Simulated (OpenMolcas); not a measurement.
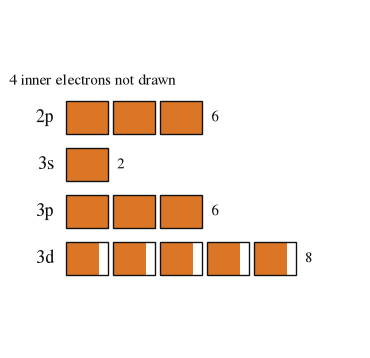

Figure 1. The outer shells of the leading configuration of the lowest level: a box for each of the 2l + 1 orbitals, shaded by the share of the shell that is filled, with the electron count at the right.

# Multiconfigurational calculation, with input and output: Ni²⁺

Ni²⁺, among 2 point charges of −2.5 e at 2.13 Å, linear (D∞h), whose field is part of the energies. Computed at this level: state-averaged CASSCF, active space 8 electrons in the shell 3d, basis ANO-RCC-VDZP, DKH2 scalar Hamiltonian, spin-orbit coupling by RASSI with atomic mean-field integrals (OpenMolcas).

The input:
```
&GATEWAY
Coord
1

Ni 0.0 0.0 0.0
Basis=ANO-RCC-VDZP
Group=XYZ
NoMove
AngMom=0.0 0.0 0.0
AMFI
XField
1 Angstrom 0
0.000000 0.000000 2.130000 -2.500000
&SEWARD
&RASSCF
FileOrb=start.orb
Symmetry=1
Spin=3
nActEl=8 0 0
Inactive=3 6
Ras2=5 0
CIRoot=10 10 1
SDav=10
CIMx=300
Iter=120 100
PrWF=0.3
OrbListing=Nothing
MaxOrb=0
>>> COPY $Project.JobIph JOB001
&RASSCF
FileOrb=start.orb
Symmetry=1
Spin=1
nActEl=8 0 0
Inactive=3 6
Ras2=5 0
CIRoot=15 15 1
SDav=15
CIMx=300
Iter=120 100
PrWF=0.3
OrbListing=Nothing
MaxOrb=0
>>> COPY $Project.JobIph JOB002
&RASSI
NrOfJobIphs=2 10 15
1 2 3 4 5 6 7 8 9 10
1 2 3 4 5 6 7 8 9 10 11 12 13 14 15
IphNames
JOB001
JOB002
EJob
SpinOrbit
DIPRint=1.0
SOCoupling=1000.0
Subsets=2
Property=9
'ANGMOM' 1 'ANGMOM' 2 'ANGMOM' 3 'MLTPL  1' 1 'MLTPL  1' 2 'MLTPL  1' 3
'AMFI' 1 'AMFI' 2 'AMFI' 3
SOProperty=3
'ANGMOM' 1 'ANGMOM' 2 'ANGMOM' 3
```

The file start.orb holds starting orbitals from an earlier step. A driver script formed the levels outside the program, from RASSI's spin-orbit matrix and the active-space energies, averaged over the components of each term or state.

Run as:
```bash
OMP_NUM_THREADS=1 MOLCAS_MEM=1689 MOLCAS_PROJECT=a pymolcas a.inp > a.log  # once for each step of the input, in one work folder
```

Log (extracts):
```
--- SEWARD ---
Basis set label: NI.ANO-RCC...5S4P2D1F.

      Electronic valence basis set:
      ------------------
      Associated Effective Charge  28.000000 au
      Associated Actual Charge     28.000000 au
      Nuclear Model: Point charge

      Shell  nPrim  nBasis  Cartesian Spherical Contaminant
         s      21       5        X
         p      15       4        X
         d      10       2                 X
         f       6       1                 X
                  Relativistic Douglas-Kroll-Hess integrals:
                    - DKH order of Hamiltonian: 2
                    - DKH order of Properties : 0
                  Atomic mean-field integrals
--- RASSCF ---
Wave function specifications:
      -----------------------------

      Number of closed shell electrons          18
      Number of electrons in active shells       8
      Max number of holes in RAS1 space          0
      Max nr of electrons in RAS3 space          0
      Number of inactive orbitals                9
      Number of active orbitals                  5
      Number of secondary orbitals              20
      Spin quantum number                      1.0
      State symmetry                             1
Orbital specifications:
      -----------------------

      Symmetry species                           1   2
                                                ag  au
      Frozen orbitals                            0   0
      Inactive orbitals                          3   6
      Active orbitals                            5   0
      RAS1 orbitals                              0   0
      RAS2 orbitals                              5   0
      RAS3 orbitals                              0   0
      Secondary orbitals                         7  13
      Deleted orbitals                           0   0
      Number of basis functions                 15  19
      Number of CSFs                            10
      Number of root(s) required                10
      Iter CI   SX   CI       RASSCF       Energy    max ROT     max BLB   max BLB  Level Ln srch  Step   QN
          iter iter root      energy       change     param      element    value   shift minimum  type update
 Nr of preliminary CI iterations:   1
      Total energies have been shifted. Add                -1000.00 au
        1   1    7    0  -520.56059482    0.00E+00  -9.92E-02    6  13 1  3.92E-01*  0.00   0.00    SX    NO
        2   1    7    0  -520.60047164   -3.99E-02*  8.22E-02    5  11 2  2.86E-01*  0.05   0.00    SX    NO
        3   1    7    0  -520.60884278   -8.37E-03*  6.90E-02    6  12 2 -2.55E-01*  0.00   0.00    SX    NO
        4   1    7    0  -520.61527441   -6.43E-03* -6.63E-02    5  11 2  2.39E-01*  0.03   0.00    SX    NO
        5   1    7    0  -520.61521748    5.69E-05*  2.07E-02    6  12 2 -2.37E-01*  0.00   0.50    LS   YES
        6   1    7    0  -520.65414216   -3.89E-02*  2.28E-02    6  12 2 -8.68E-02*  0.00   1.59    SX   YES
        7   1    7    0  -520.65618198   -2.04E-03* -1.90E-02    5  11 2  7.11E-02*  0.00   0.55    SX   YES
        8   1    7    0  -520.65714264   -9.61E-04* -1.69E-02    6  12 2 -6.21E-02*  0.00   0.53    SX   YES
        9   1    7    0  -520.65784202   -6.99E-04*  1.51E-02    6  12 2  5.50E-02*  0.00   0.53    SX   YES
       10   1    7    0  -520.65822633   -3.84E-04* -1.39E-02    6  12 2 -5.04E-02*  0.00   0.52    SX   YES
        ...
       44   1    6    0  -520.65985157    4.84E-07* -4.91E-03    6  12 2 -2.42E-02*  0.00   0.50    SX   YES
       45   1    6    0  -520.66025580   -4.04E-04* -1.43E-03    6  12 2  9.95E-03*  0.00   0.71    QN   YES
       46   1    4    0  -520.66033711   -8.13E-05*  3.76E-05    6   9 1 -3.54E-05   0.00   1.00    QN   YES
       47   1    4    0  -520.66033711   -2.16E-09   1.89E-05    6   9 1 -1.10E-05   0.00   1.41    QN   YES
      Convergence after 47 iterations
       48   1    4    0  -520.66033711   -3.42E-10   1.89E-05    6  13 1  2.53E-06   0.00   1.41    QN   YES
      Natural orbitals and occupation numbers for root  1
      sym 1:   1.062127   1.937873   2.000000   1.062127   1.937873
      Natural orbitals and occupation numbers for root  2
      sym 1:   2.000000   1.838828   1.161172   1.161172   1.838828
      Natural orbitals and occupation numbers for root  3
      sym 1:   1.838828   2.000000   1.161172   1.161172   1.838828
::    RASSCF root number  1 Total energy:  -1520.70335326
::    RASSCF root number  2 Total energy:  -1520.70136109
::    RASSCF root number  3 Total energy:  -1520.70136109
::    RASSCF root number  4 Total energy:  -1520.68607251
::    RASSCF root number  5 Total energy:  -1520.68607251
::    RASSCF root number  6 Total energy:  -1520.67422835
::    RASSCF root number  7 Total energy:  -1520.67422835
::    RASSCF root number  8 Total energy:  -1520.60946321
::    RASSCF root number  9 Total energy:  -1520.60946321
::    RASSCF root number 10 Total energy:  -1520.55776749
--- RASSCF ---
Wave function specifications:
      -----------------------------

      Number of closed shell electrons          18
      Number of electrons in active shells       8
      Max number of holes in RAS1 space          0
      Max nr of electrons in RAS3 space          0
      Number of inactive orbitals                9
      Number of active orbitals                  5
      Number of secondary orbitals              20
      Spin quantum number                      0.0
      State symmetry                             1
Orbital specifications:
      -----------------------

      Symmetry species                           1   2
                                                ag  au
      Frozen orbitals                            0   0
      Inactive orbitals                          3   6
      Active orbitals                            5   0
      RAS1 orbitals                              0   0
      RAS2 orbitals                              5   0
      RAS3 orbitals                              0   0
      Secondary orbitals                         7  13
      Deleted orbitals                           0   0
      Number of basis functions                 15  19
      Number of CSFs                            15
      Number of root(s) required                15
      Iter CI   SX   CI       RASSCF       Energy    max ROT     max BLB   max BLB  Level Ln srch  Step   QN
          iter iter root      energy       change     param      element    value   shift minimum  type update
 Nr of preliminary CI iterations:   1
      Total energies have been shifted. Add                -1000.00 au
        1   1    5    0  -520.57610759    0.00E+00  -3.39E-03    8  15 1 -9.11E-03*  0.00   0.00    SX    NO
        2   1    6    0  -520.57614920   -4.16E-05* -2.80E-03    6  12 2 -1.25E-02*  0.00   0.00    SX    NO
        3   1    6    0  -520.57613722    1.20E-05* -2.97E-03    6  12 2  1.14E-02*  0.00   0.00    SX    NO
        4   1    6    0  -520.57612018    1.70E-05*  3.21E-03    6  12 2 -1.26E-02*  0.00   0.00    SX    NO
        5   1    6    0  -520.57610162    1.86E-05* -2.36E-03    6  12 2  1.34E-02*  0.00   0.48    SX   YES
        6   1    6    0  -520.57622360   -1.22E-04*  7.11E-04    6  12 2 -5.79E-03*  0.00   0.70    QN   YES
        7   1    4    0  -520.57625150   -2.79E-05* -7.13E-06    6  12 2 -3.93E-05   0.00   1.01    QN   YES
        8   1    3    0  -520.57625150   -1.62E-09  -3.55E-06    6   9 1  3.21E-06   0.00   1.06    QN   YES
      Convergence after  8 iterations
        9   1    3    0  -520.57625150   -5.87E-11  -3.55E-06    6   9 1  1.49E-06   0.00   1.06    QN   YES
      Natural orbitals and occupation numbers for root  1
      sym 1:   1.988683   1.885105   1.988683   0.252423   1.885105
      Natural orbitals and occupation numbers for root  2
      sym 1:   2.000000   1.316367   1.683633   1.316367   1.683633
      Natural orbitals and occupation numbers for root  3
      sym 1:   2.000000   1.316367   1.683633   1.316367   1.683633
::    RASSCF root number  1 Total energy:  -1520.62953183
::    RASSCF root number  2 Total energy:  -1520.62832319
::    RASSCF root number  3 Total energy:  -1520.62832319
::    RASSCF root number  4 Total energy:  -1520.62332609
::    RASSCF root number  5 Total energy:  -1520.62332609
::    RASSCF root number  6 Total energy:  -1520.59078433
::    RASSCF root number  7 Total energy:  -1520.58905578
::    RASSCF root number  8 Total energy:  -1520.58905578
::    RASSCF root number  9 Total energy:  -1520.58440091
::    RASSCF root number 10 Total energy:  -1520.58440091
::    RASSCF root number 11 Total energy:  -1520.56112976
::    RASSCF root number 12 Total energy:  -1520.56112976
::    RASSCF root number 13 Total energy:  -1520.52522628
::    RASSCF root number 14 Total energy:  -1520.52522628
::    RASSCF root number 15 Total energy:  -1520.40053239
--- RASSI ---
SPIN-FREE ENERGIES:
  (Shifted by EMIN (a.u.) =      -1520.7033532621)

 SF State       Relative EMIN(au)   Rel lowest level(eV)    D:o, cm**(-1)      L_eff

     1             0.0000000000        0.0000000000              0.0000         2.9
     2             0.0019921696        0.0542096966            437.2307         2.9
     3             0.0019921696        0.0542096966            437.2307         2.9
     4             0.0172807480        0.4702331090           3792.6858         3.0
     5             0.0172807480        0.4702331090           3792.6858         3.0
     6             0.0291249110        0.7925292018           6392.1791         3.0
     7             0.0291249110        0.7925292018           6392.1791         3.0
    11             0.0738214360        2.0087836090          16201.9325         3.0
    12             0.0750300755        2.0416723645          16467.1982         2.2
    13             0.0750300755        2.0416723645          16467.1982         2.2
    14             0.0800271716        2.1776502766          17563.9340         3.0
    15             0.0800271716        2.1776502766          17563.9340         3.0
     8             0.0938900497        2.5548784078          20606.4841         1.2
     9             0.0938900497        2.5548784078          20606.4841         1.2
    16             0.1125689294        3.0631566173          24706.0243         3.2
    17             0.1142974836        3.1101929731          25085.3981         3.3
    18             0.1142974836        3.1101929731          25085.3981         3.3
    19             0.1189523480        3.2368582867          26107.0227         3.9
    20             0.1189523480        3.2368582867          26107.0227         3.9
    21             0.1422235012        3.8700986243          31214.4505         4.0
    22             0.1422235012        3.8700986243          31214.4505         4.0
    10             0.1455857742        3.9615907328          31952.3841         1.1
    23             0.1781269851        4.8470821932          39094.3544         4.0
    24             0.1781269851        4.8470821932          39094.3544         4.0
    25             0.3028208732        8.2401757452          66461.4995         0.2
     Dipole printing threshold changed to   1.00000000E+00
Eigenvalues of complex Hamiltonian:
   -----------------------------------
  (Shifted by EMIN (a.u.) =      -1520.7033532621)

 SO State       Relative EMIN(au)   Rel lowest level(eV)    D:o, cm**(-1)     J-value

     1            -0.0038933161        0.0000000000              0.0000         3.9
     2            -0.0031475476        0.0202933952            163.6773         3.7
     3            -0.0031475476        0.0202933952            163.6773         3.7
     4            -0.0003322662        0.0969011031            781.5601         3.1
     5            -0.0003322662        0.0969011031            781.5601         3.1
     6             0.0035416140        0.2023147541           1631.7785         2.9
     7             0.0043363211        0.2239398363           1806.1966         2.5
     8             0.0043363211        0.2239398363           1806.1966         2.5
     9             0.0069724780        0.2956733197           2384.7662         1.9
    10             0.0136786838        0.4781584755           3856.6082         2.7
    11             0.0136786838        0.4781584755           3856.6082         2.7
    12             0.0173871185        0.5790701245           4670.5155         2.6
    13             0.0173871185        0.5790701245           4670.5155         2.6
    14             0.0207202772        0.6697699947           5402.0593         2.3
    15             0.0207202772        0.6697699947           5402.0593         2.3
    16             0.0244184521        0.7704024585           6213.7149         1.5
    17             0.0244184521        0.7704024585           6213.7149         1.5
    18             0.0296075170        0.9116041090           7352.5830         1.5
    19             0.0296075170        0.9116041090           7352.5830         1.5
    20             0.0337455626        1.0242060648           8260.7790         1.3
    21             0.0337455626        1.0242060648           8260.7790         1.3
    22             0.0739516537        2.1182695405          17084.9961         3.0
    23             0.0748239668        2.1420063882          17276.4466         1.3
    24             0.0748239668        2.1420063882          17276.4466         1.3
    25             0.0797550538        2.2761881005          18358.6951         2.7
    26             0.0797550538        2.2761881005          18358.6951         2.7
    27             0.0931061159        2.6394890087          21288.9146         1.3
    28             0.0931061159        2.6394890087          21288.9146         1.3
    29             0.0939119180        2.6614160000          21465.7677         1.7
    30             0.0939119180        2.6614160000          21465.7677         1.7
    31             0.0949598011        2.6899303540          21695.7515         1.4
    32             0.0953846137        2.7014900927          21788.9870         1.2
    33             0.1128283842        3.1761592689          25617.4521         3.1
    34             0.1147280888        3.2278528661          26034.3891         3.1
    35             0.1147280888        3.2278528661          26034.3891         3.1
    36             0.1191391978        3.3478852552          27002.5156         3.4
    37             0.1191391978        3.3478852552          27002.5156         3.4
    38             0.1422989510        3.9780942456          32085.4939         2.8
    39             0.1422989510        3.9780942456          32085.4939         2.8
    40             0.1457683580        4.0725016205          32846.9408         1.6
    41             0.1458132937        4.0737243828          32856.8030         1.4
Weights of the five most important spin-orbit-free states for each spin-orbit state.

 SO State  Total energy (au)           Spin-free states, spin, and weights
 -------------------------------------------------------------------------------------------------------
    1        -0.003893       1 1.0  0.6524    3 1.0  0.1731    2 1.0  0.1731   11 0.0  0.0011   16 0.0  0.0002
    2        -0.003148       1 1.0  0.5963    3 1.0  0.3413    2 1.0  0.0524    4 1.0  0.0044    5 1.0  0.0044
    3        -0.003148       1 1.0  0.5963    2 1.0  0.3413    3 1.0  0.0524    5 1.0  0.0044    4 1.0  0.0044
    4        -0.000332       3 1.0  0.4810    2 1.0  0.4810    5 1.0  0.0183    4 1.0  0.0179   13 0.0  0.0005
    5        -0.000332       2 1.0  0.4810    3 1.0  0.4810    4 1.0  0.0183    5 1.0  0.0179   12 0.0  0.0005
    6         0.003542       2 1.0  0.5000    3 1.0  0.5000    8 1.0  0.0000    9 1.0  0.0000    1 1.0  0.0000
    7         0.004336       3 1.0  0.5726    1 1.0  0.4017    4 1.0  0.0119    5 1.0  0.0119    2 1.0  0.0012
    8         0.004336       2 1.0  0.5726    1 1.0  0.4017    5 1.0  0.0119    4 1.0  0.0119    3 1.0  0.0012
    9         0.006972       1 1.0  0.3464    3 1.0  0.3246    2 1.0  0.3246   11 0.0  0.0034   16 0.0  0.0010
   10         0.013679       5 1.0  0.4841    4 1.0  0.4841    7 1.0  0.0157    6 1.0  0.0157   21 0.0  0.0003
   11         0.013679       5 1.0  0.4841    4 1.0  0.4841    6 1.0  0.0157    7 1.0  0.0157   22 0.0  0.0003
   12         0.017387       5 1.0  0.9383    2 1.0  0.0181    3 1.0  0.0181    6 1.0  0.0120    7 1.0  0.0120
```

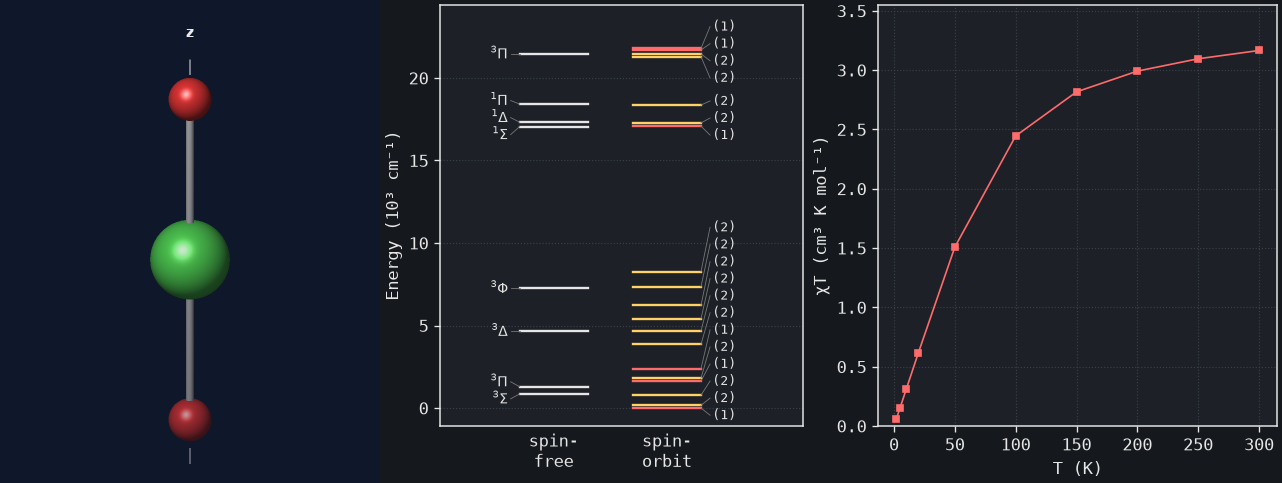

Figure 2. Ni²⁺ (3d⁸) among 2 point charges of −2.5 e at 2.13 Å, arranged as: linear (D∞h), with its levels and susceptibility. Labels give the representation in O, Td, D4 or D3 as the site allows (double group for half-integer spin) where it could be assigned and, in brackets, the degeneracy; spin-free states, where drawn, share the zero of the spin-orbit levels. Powder susceptibility by Van Vleck's formula. The ground level is non-degenerate, 100 % from states of spin multiplicity 3. The next level lies at 164 cm⁻¹. The lowest spin-free state is ³Σ, from the free-ion F term; of the same spin there follow at 437 cm⁻¹ (³Π), 3,790 cm⁻¹ (³Δ) and 6,390 cm⁻¹ (³Φ) above it. χT is 0.0616 cm³ K mol⁻¹ at 2 K and 3.17 at 300 K, an effective moment of 5.03 μB.

Results in brief:

- outcome: converged
- energy of the lowest spin-free term: −1520.70335 hartree
- energy of the lowest spin-orbit level: −1520.70725 hartree
- largest spread among components of a term: 0.0 cm⁻¹
- hardware: 1 thread of Arm Neoverse V2, 24 GiB of memory available, shared host
- wall time: 6.7 s

Remarks:

Without dynamic correlation the splittings between terms come out too large, often by 20 to 50 %. To bear in mind: point charges lack covalency, field too small at true ligand charges.
